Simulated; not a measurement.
# Magnetic state of GdSi2Rh3 from several starts

Aim: find out whether GdSi2Rh3 carries moments, and which collinear order costs least.

Main program and level: unnamed code; PBEsol with U = 6 eV on Gd f; plane-wave spin-polarised DFT, collinear, default PAW files, self-consistent single point.

## Step 1: Set-up

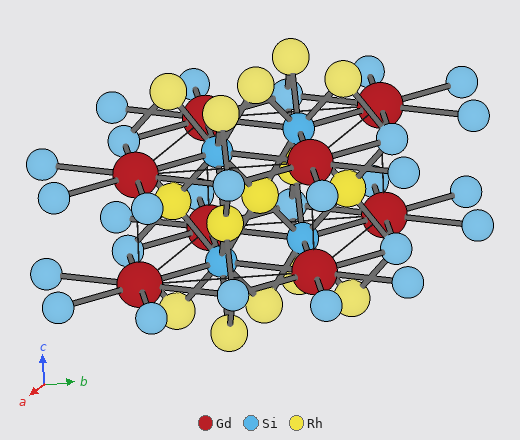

The cell as given, slightly off an axis (gadolinium red, silicon blue, rhodium yellow). Some periodic images of atoms are drawn too.

## Step 2: Run 1 (ferro +)

The first start has every moment pointing the same way.

The input, input.yaml:

```yaml
crystal:
  lattice:
    - [5.5129947586, 0.0, 0.0]
    - [-2.7564973793, 4.7743935119, 0.0]
    - [0.0, 0.0, 3.6489340221]
  atoms:
    - { symbol: Gd, position: [0.0, 0.0, 0.0], spin: 7.0 }
    - { symbol: Si, position: [0.66666667, 0.33333333, 0.0] }
    - { symbol: Si, position: [0.33333333, 0.66666667, 0.0] }
    - { symbol: Rh, position: [0.5, 0.0, 0.5] }
    - { symbol: Rh, position: [0.0, 0.5, 0.5] }
    - { symbol: Rh, position: [0.5, 0.5, 0.5] }
magnetization:
  spin_polarized: true
kpoints:
  mp_grid: { grid: [8, 8, 10] }
hamiltonian:
  xc: pbesol
  hubbard: { sites: [{ species: Gd, l: f, u_eff: 6.0 }] }
scf:
  occupations: { method: fermi_dirac, width: 0.05 }
  lower_state_search: "off"
checkpoint:
  write: ground.run
  compress: false
  write_wavefunctions: false
  write_every: 100000
output:
  write_density: true
  write_potential: true
  elf: true
  volumetric_format: npy
```

On the command line:

```sh
dft run input.yaml --threads 4 --pin off --max-ram 8192MiB --backend cpu --events-out ev --progress --plain --runs-dir out
```

Numbers of over 12 decimals in the logs are rounded to 6 here.

What it wrote:

```text
Gd: projections on atomic orbitals take those of the free atom [Kr 4d10] 4f7 5s2 5p6 5d1 6s2, of charge +0.00 (hamiltonian.pseudopotentials.projection_atoms); the dataset's partial waves leave at most 2.5e-4 of an orbital's norm unspanned inside its sphere
Si: projections on atomic orbitals take those of the free atom [Ne] 3s2 3p2, of charge +0.00 (hamiltonian.pseudopotentials.projection_atoms); the dataset's partial waves leave at most 6.1e-8 of an orbital's norm unspanned inside its sphere
Rh: projections on atomic orbitals take those of the free atom [Ar 3d10] 4s2 4p6 4d8 5s1, of charge +0.00 (hamiltonian.pseudopotentials.projection_atoms); the dataset's partial waves leave at most 8.9e-6 of an orbital's norm unspanned inside its sphere
Engine: dft, aarch64-unknown-linux-gnu
Pseudopotentials: kind: paw
Pseudopotential: Gd, paw, valence charge 18, recommended cutoff 420 eV (normal), Gd.paw
Pseudopotential: Si, paw, valence charge 4, recommended cutoff 420 eV (normal), Si.paw
Pseudopotential: Rh, paw, valence charge 17, recommended cutoff 420 eV (normal), Rh.paw
Functional definition: PBEsol
  exchange = pbesol_x
  correlation = pbesol_c
Crystal: 6 atoms, lattice volume = 96.044 Å³
Basis set: ecut = 420 eV, 1831 PW (Γ)
Bands: 51, of which v1, the nominal top of the filled ones, is band 39 counted from 1 (38 counted from 0)
Symmetry: 24 space group operations
Space group: P6/mmm (ITA 191), of the structure as read, at distance tolerance 4.6e-5 Å
Magnetic group: BNS 191.233 (UNI 1463), of the structure as read, at distance tolerance 4.6e-5 Å
k-points: 60 of 640
Non-local potential: Gd, projectors of the file, l = 0: 3, l = 1: 2, l = 2: 2, l = 3: 3
Non-local potential: Si, projectors of the file, l = 0: 2, l = 1: 2, l = 2: 2
Non-local potential: Rh, projectors of the file, l = 0: 3, l = 1: 2, l = 2: 2, l = 3: 1
PAW form: soft (Blöchl's): semilocal exchange-correlation on the pseudo side does not see the compensation charge
PAW frozen core: Gd, regenerated for the run's functional, and the local potential with it (the file was generated under x = pbe(κ = 0.804, μ = 0.219515), c = pbe(β = 0.066725))
PAW frozen core: Si, regenerated for the run's functional, and the local potential with it (the file was generated under x = pbe(κ = 0.804, μ = 0.219515), c = pbe(β = 0.066725))
PAW frozen core: Rh, regenerated for the run's functional, and the local potential with it (the file was generated under x = pbe(κ = 0.804, μ = 0.219515), c = pbe(β = 0.066725))
PAW one-centre angular grid: Gd, 590 points (default); XC on 64 Gauss nodes
PAW one-centre angular grid: Si, 110 points (default); XC on 64 Gauss nodes
PAW one-centre angular grid: Rh, 590 points (default); XC on 64 Gauss nodes
Initial density: superposition of atomic densities (chi_scale 0.1, normalization cell, long waves kept (reshape's long-wave potential 0.00 eV rms))
Starting moments: Σ|m| = 7 μB on 1 of 6 sites
Initial wavefunctions: pseudopotential atomic-orbital guess
Functional: x = pbesol(κ = 0.804, μ = 0.123457), c = pbesol(β = 0.046)
SCF iter   1: F=—  HF=-29497.607340 eV  |F-HF|=—  |Δ(HF+E_count)|=         —  Δρ=1.77e-1 (↑1.77e-1 ↓1.53e-1)  dr2=6.52e1  dr2_m=1.56e1  M=7.052 μB ∫|m|=7.582 μB  β_m=1.00  ethr=3.10e-3  ⟨swp⟩=6.4  Hψ=22747  notcnv=0  defer=6
preconditioner: auto → Kerker (q_TF=auto, 2.630 Å⁻¹)  [metal: Δε(μ)=0.002 eV  Ē_g=8.755 eV  σ=0.050 eV  W_gap=0.01  n_scr=26 (ndim 8)  ℏωp=27.1 eV  f_vac=0.000  D(μ)=7.49/eV (n_scr^D=82)]
spin=Collinear: Kerker preconditioning applied to the charge; magnetization (m = ρ↑ − ρ↓) channel mixes plain (no charge-response kernel on spin).
SCF iter   2: F=—  HF=-29489.375901 eV  |F-HF|=—  |Δ(HF+E_count)|=    8.23e0  Δρ=6.33e-2 (↑3.64e-2 ↓6.33e-2)  dr2=3.26e0  dr2_m=1.48e0  M=7.081 μB ∫|m|=7.498 μB  β_m=1.00  ethr=3.10e-3  ⟨swp⟩=4.0  Hψ=13687  notcnv=0  defer=244
SCF iter   3: F=—  HF=-29489.569222 eV  |F-HF|=—  |Δ(HF+E_count)|=   1.93e-1  Δρ=1.72e-2 (↑1.38e-2 ↓1.72e-2)  dr2=4.77e-1  dr2_m=1.93e-2  M=7.071 μB ∫|m|=7.399 μB  β_m=1.00  ethr=3.10e-3  ⟨swp⟩=2.9  Hψ=11096  notcnv=0  defer=345
SCF iter   4: F=—  HF=-29491.486954 eV  |F-HF|=—  |Δ(HF+E_count)|=    1.92e0  Δρ=8.48e-3 (↑8.48e-3 ↓8.26e-3)  dr2=1.76e-1  dr2_m=1.64e-4  M=7.071 μB ∫|m|=7.353 μB  β_m=0.30  ethr=6.19e-4  ⟨swp⟩=2.2  Hψ=10871  notcnv=0  defer=360
Mixer restart at iter 4: flushing history
spin-set hold released at iteration 4 (site moments contracting): the magnetisation degrees of freedom join the quasi-Newton model from the next iteration; the mixer history was flushed
SCF iter   5: F=—  HF=-29492.466762 eV  |F-HF|=—  |Δ(HF+E_count)|=   9.80e-1  Δρ=6.55e-3 (↑6.55e-3 ↓6.01e-3)  dr2=1.03e-1  dr2_m=5.57e-4  M=7.068 μB ∫|m|=7.345 μB  β_m=0.65  ethr=2.28e-4  ⟨swp⟩=2.5  Hψ=10110  notcnv=0  defer=360
SCF iter   6: F=—  HF=-29493.384696 eV  |F-HF|=—  |Δ(HF+E_count)|=   9.18e-1  Δρ=1.99e-3 (↑1.99e-3 ↓1.32e-3)  dr2=1.00e-2  dr2_m=8.59e-4  M=7.064 μB ∫|m|=7.326 μB  β_m=0.80  ethr=1.34e-4  ⟨swp⟩=3.0  Hψ=11436  notcnv=0  defer=354
SCF iter   7: F=—  HF=-29493.382667 eV  |F-HF|=—  |Δ(HF+E_count)|=   2.03e-3  Δρ=7.59e-4 (↑7.22e-4 ↓7.59e-4)  dr2=2.18e-3  dr2_m=2.30e-5  M=7.064 μB ∫|m|=7.329 μB  β_m=0.87  ethr=1.30e-5  ⟨swp⟩=2.4  Hψ=9725  notcnv=0  defer=354
SCF iter   8: F=—  HF=-29493.382184 eV  |F-HF|=—  |Δ(HF+E_count)|=   4.83e-4  Δρ=4.21e-4 (↑4.21e-4 ↓4.09e-4)  dr2=1.07e-3  dr2_m=3.86e-6  M=7.065 μB ∫|m|=7.329 μB  β_m=0.77  ethr=2.83e-6  ⟨swp⟩=2.2  Hψ=10783  notcnv=0  defer=350
SCF iter   9: F=—  HF=-29493.382030 eV  |F-HF|=—  |Δ(HF+E_count)|=   1.54e-4  Δρ=1.80e-4 (↑1.76e-4 ↓1.80e-4)  dr2=1.81e-4  dr2_m=1.62e-6  M=7.065 μB ∫|m|=7.330 μB  β_m=0.89  ethr=1.39e-6  ⟨swp⟩=2.2  Hψ=8243  notcnv=0  defer=350
SCF iter  10: F=—  HF=-29493.382001 eV  |F-HF|=—  |Δ(HF+E_count)|=   2.94e-5  Δρ=4.51e-5 (↑4.51e-5 ↓4.07e-5)  dr2=9.76e-6  dr2_m=1.69e-7  M=7.065 μB ∫|m|=7.330 μB  β_m=0.94  ethr=2.35e-7  ⟨swp⟩=2.4  Hψ=8962  notcnv=0  defer=350
SCF iter  11: F=—  HF=-29493.382001 eV  |F-HF|=—  |Δ(HF+E_count)|=   4.53e-7  Δρ=6.99e-6 (↑6.65e-6 ↓6.99e-6)  dr2=2.06e-7  dr2_m=1.42e-9  M=7.065 μB ∫|m|=7.331 μB  β_m=0.84  ethr=1.27e-8  ⟨swp⟩=2.1  Hψ=9330  notcnv=0  defer=350
SCF iter  12: F=-29493.382001 eV  HF=-29493.382001 eV  |F-HF|=1.26e-8  |Δ(HF+E_count)|=   7.67e-8  Δρ=3.06e-6 (↑3.06e-6 ↓2.90e-6)  dr2=2.94e-8  dr2_m=3.09e-10  M=7.065 μB ∫|m|=7.331 μB  ethr=1.30e-10  ⟨swp⟩=10.6  Hψ=23030  notcnv=0
SCF 1 converged in 12 iterations: F = -29493.382001 eV  dr2 = 2.94e-8
  greatest PAW one-centre occupation: 1.000 electrons in one spin orbital (limit 2), on the Rh atom at site 4 (counted from 0), in its partial waves of l = 0
SCF converged after 12 iterations
Magnetization: 7.0651 μB (42.0325 up, 34.9675 down)
Absolute magnetization: 7.3289 μB (∫|ρ↑−ρ↓|, with the PAW one-centre terms)
Spin contamination: 0.0401 ħ² per cell (⟨S²⟩ above its minimum at these occupations)
Per-site moments (μB) at R_I (Å): [(7.076793, 1.312958), (-0.00544906, 0.998679), (-0.00544906, 0.998679), (-0.035114, 0.998679), (-0.035114, 0.998679), (-0.035114, 0.998679)]
Free energy (F): -29493.382001 eV
Harris-Foulkes:  -29493.382001 eV  (|F-HF|=1.26e-8)
Internal energy: -29493.369572 eV  (E = F + TS)
E sigma→0 (E₀):  -29493.375787 eV
Entropy (-TS):   -0.012429 eV (-2.072 meV/atom)
Fermi energy:    17.022484 eV
--- Per-component energies (eV) ---
  E_band       = -420.249064
  E_kinetic    = 2218.430928
  E_local      = -8131.589664  (includes V_loc(G=0)·N_el)
  E_nonlocal   = 1408.043249
  E_hartree    = 3110.515221
  E_xc         = -1009.830450
  E_vxc        = -1189.115895  (∫ρ·V_xc dr)
  E_hubbard    = 0.085439  (on-site DFT+U / exact-exchange correction)
  E_vhub       = -20.896535  (the Hubbard potential's part of the band-sum identity)
  E_paw        = -17916.042274  (= ΣΔE_a)
  E_vpaw       = -926.167737  (= ΣTr[D̂ρ^β])
  E_aug_tail   = 0.002569  (compensation charges beyond the density's cutoff)
  E_ewald      = -9174.537481
  E_core_change = 1.552891  (= ΣΔE_core)
  E_smearing   = -0.012429  (= −TS)
  E_closure    = -0.000000  (closes the sum)
  Σ components = -29493.382001   (vs F -29493.382001, Δ=0.00e0)
--- Band table (eV; the first three rows and the last of 120) ---
  k-point 0 ↑: bands = [... 35 lower, 15.3087, 15.5849, 15.5849, 15.7636, 15.8973, 15.8973, 16.6239, 17.4476, ... 8 higher]
  k-point 1 ↑: bands = [... 35 lower, 15.2653, 15.5979, 15.5979, 15.7306, 16.0735, 16.0735, 16.2376, 17.4485, ... 8 higher]
  k-point 2 ↑: bands = [... 35 lower, 15.1723, 15.4965, 15.6312, 15.6312, 15.6460, 16.3505, 16.3505, 17.4509, ... 8 higher]
  k-point 59 ↓: bands = [... 35 lower, 15.9620, 17.1979, 19.7396, 19.8653, 19.9165, 19.9400, 19.9402, 19.9423, ... 8 higher]
Occupation matrices written to <dir>
```

The job ended after 11 s (4 threads of Arm Neoverse V2, shared host; peak memory 0.83 GiB).

Site moment by atom:

```
atom  site moment (μB)
 Gd1              7.08
 Si2             -0.01
 Si3             -0.01
 Rh4             -0.04
 Rh5             -0.04
 Rh6             -0.04
```

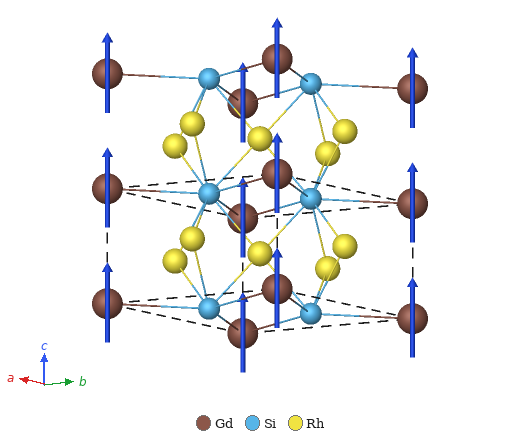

Site moment as arrows, the longest 7.08 μB. Up and down stand for the sign. Arrows give size and sign along the axis of quantisation, drawn up and down the page. 1×1×2 cells are drawn. Some periodic images of atoms are drawn too.

The run ends ferromagnetic, with moments up to 7.08 μB.

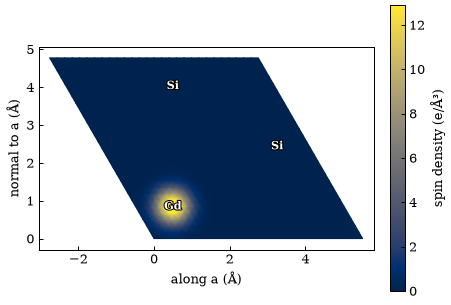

Spin density in the ab plane at fractional z = 0.000, with atoms of Gd and Si within 0.2 Å of it. The map starts off the cell's origin, so that atoms lie inside it.

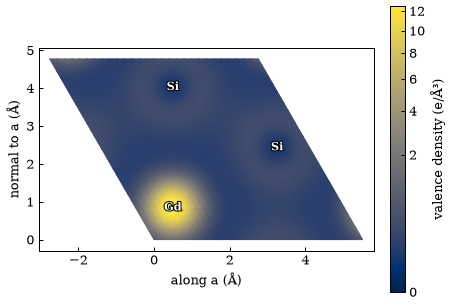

Valence density in the ab plane at fractional z = 0.000, with atoms of Gd and Si within 0.2 Å of it. It is the smooth field of the valence electrons, not physical close to the nuclei. The map starts off the cell's origin, so that atoms lie inside it. The colour scale is stretched toward low values.

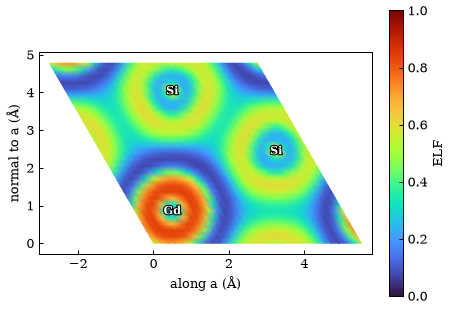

ELF in the ab plane at fractional z = 0.000, with atoms of Gd and Si within 0.2 Å of it. It is the smooth field of the valence electrons, not physical close to the nuclei. The map starts off the cell's origin, so that atoms lie inside it.

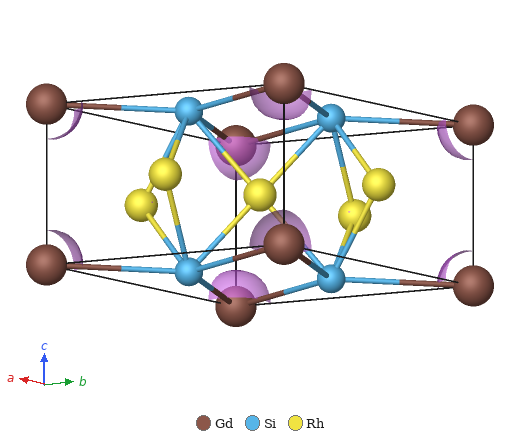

Surface of ELF = 0.77.

## Step 3: Run 2 (antiferro q=(0,1/2,1/2) +−)

Wavevectors q are in fractions of the reciprocal vectors of the first cell as typed.

Now an order with opposed moments, at the same cutoff and smearing.

The cell is doubled to 12 atoms to hold this order.

input.yaml, the sections that differ from step 2:

```yaml
crystal:
  lattice:
    - [5.5129947586, 0.0, 0.0]
    - [-5.5129947586, 9.5487870238, 0.0]
    - [-2.7564973793, 4.7743935119, 3.6489340221]
  atoms:
    - { symbol: Gd, position: [0.0, 0.0, 0.0], spin: 7.0 }
    - { symbol: Gd, position: [0.0, 0.5, 0.0], spin: -7.0 }
    - { symbol: Si, position: [0.66666667, 0.166666665, 0.0] }
    - { symbol: Si, position: [0.66666667, 0.666666665, 0.0] }
    - { symbol: Si, position: [0.33333333, 0.333333335, 0.0] }
    - { symbol: Si, position: [0.33333333, 0.833333335, 0.0] }
    - { symbol: Rh, position: [0.5, 0.75, 0.5] }
    - { symbol: Rh, position: [0.5, 0.25, 0.5] }
    - { symbol: Rh, position: [0.0, 0.0, 0.5] }
    - { symbol: Rh, position: [0.0, 0.5, 0.5] }
    - { symbol: Rh, position: [0.5, 0.0, 0.5] }
    - { symbol: Rh, position: [0.5, 0.5, 0.5] }
kpoints:
  mp_grid: { grid: [10, 10, 10] }
# magnetization, hamiltonian, scf, checkpoint: as in step 2
# output: removed
```

What it wrote:

```text
[...]
Crystal: 12 atoms, lattice volume = 192.089 Å³
Basis set: ecut = 420 eV, 3703 PW (Γ)
Bands: 101, of which v1, the nominal top of the filled ones, is band 77 counted from 1 (76 counted from 0)
Symmetry: 8 space group operations
[...]
k-points: 171 of 1000
[...]
Starting moments: Σ|m| = 14 μB on 2 of 12 sites
Starting magnetic order: antiferromagnet; a translation exchanges its spin sublattices: spin-degenerate at every k-point
[...]
the translation (0, 0.5, 0) carries every atom to within crystal.symmetry.tolerance of an atom of its element with the starting moment reversed, but both spin channels are solved: the dense FFT box has an odd point count along it
SCF iter   1: F=—  HF=-58995.310561 eV  |F-HF|=—  |Δ(HF+E_count)|=         —  Δρ=1.66e-1 (↑1.66e-1 ↓1.66e-1)  dr2=1.35e2  dr2_m=3.10e1  M=0.000 μB ∫|m|=14.821 μB  β_m=1.00  ethr=3.10e-3  ⟨swp⟩=6.0  Hψ=128470  notcnv=0  defer=57
[...]
SCF iter  13: F=-58986.768662 eV  HF=-58986.768662 eV  |F-HF|=1.76e-8  |Δ(HF+E_count)|=   7.63e-9  Δρ=1.28e-6 (↑1.28e-6 ↓1.28e-6)  dr2=1.24e-8  dr2_m=1.04e-10  M=0.000 μB ∫|m|=14.446 μB  ethr=6.49e-11  ⟨swp⟩=3.7  Hψ=77721  notcnv=0
SCF 1 converged in 13 iterations: F = -58986.768662 eV  dr2 = 1.24e-8
[...]
SCF converged after 13 iterations
Magnetization: 0.0000 μB (77.0000 up, 77.0000 down)
Absolute magnetization: 14.4457 μB (∫|ρ↑−ρ↓|, with the PAW one-centre terms)
[...]
Per-site moments (μB) at R_I (Å): [(7.071543, 1.312958), (-7.071543, 1.312958), (-0.00120467, 0.998679), (0.00120468, 0.998679), (0.00120468, 0.998679), (-0.00120467, 0.998679), (-3.0480713783875017e-9, 0.998679), (-3.0480712131944996e-9, 0.998679), (-1.169095393348963e-8, 0.998679), (-1.1690954400547702e-8, 0.998679), (-1.1690954240881662e-8, 0.998679), (-1.1690954017870518e-8, 0.998679)]
Free energy (F): -58986.768662 eV
[...]
Internal energy: -58986.747582 eV  (E = F + TS)
E sigma→0 (E₀):  -58986.758122 eV
Entropy (-TS):   -0.021080 eV (-1.757 meV/atom)
Fermi energy:    16.964844 eV
[...]
Occupation matrices written to <dir>
```

Wall time 2 min (4 threads); peak memory 5 GiB.

Site moment by atom:

```
atom  site moment (μB)
 Gd1              7.07
 Gd2             -7.07
 Si3              0.00
 Si4              0.00
 Si5              0.00
 Si6              0.00
 Rh7              0.00
 Rh8              0.00
 Rh9              0.00
Rh10              0.00
Rh11              0.00
Rh12              0.00
```

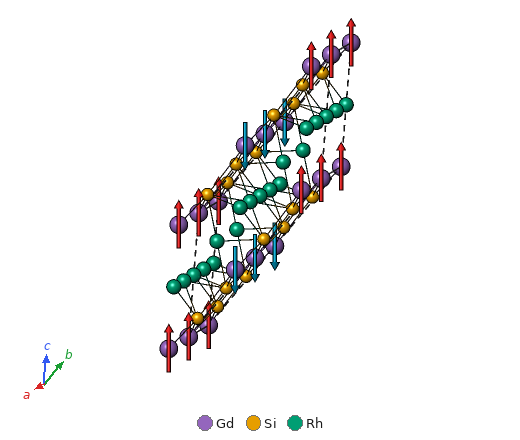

Site moment as arrows, the longest 7.07 μB. Up and down stand for the sign. Arrows give size and sign along the axis of quantisation, drawn up and down the page. The two directions have two colours. 2×1×1 cells are drawn. Some periodic images of atoms are drawn too.

The run ends antiferromagnetic, with moments up to 7.07 μB, 0.388 meV an atom below the first run in free energy.

[end of part 1 of 2]

[Logs and program files are shortened in this print: banners, set-up blocks, solver, clock and traceback lines can be left out without a mark of their own.]

[Logs are printed without paths, hosts, clocks, repeated set-up lines and the standing remarks that a program may print on its own settings, such as how far it seeks lower states.]

[Hosts, paths, dates, database ids (printed as entryN), source tags and the programs' standing remarks are cut or masked in the printed files.]

[Where a cell is said to come from a database of computed structures, the database is the Materials Project.]
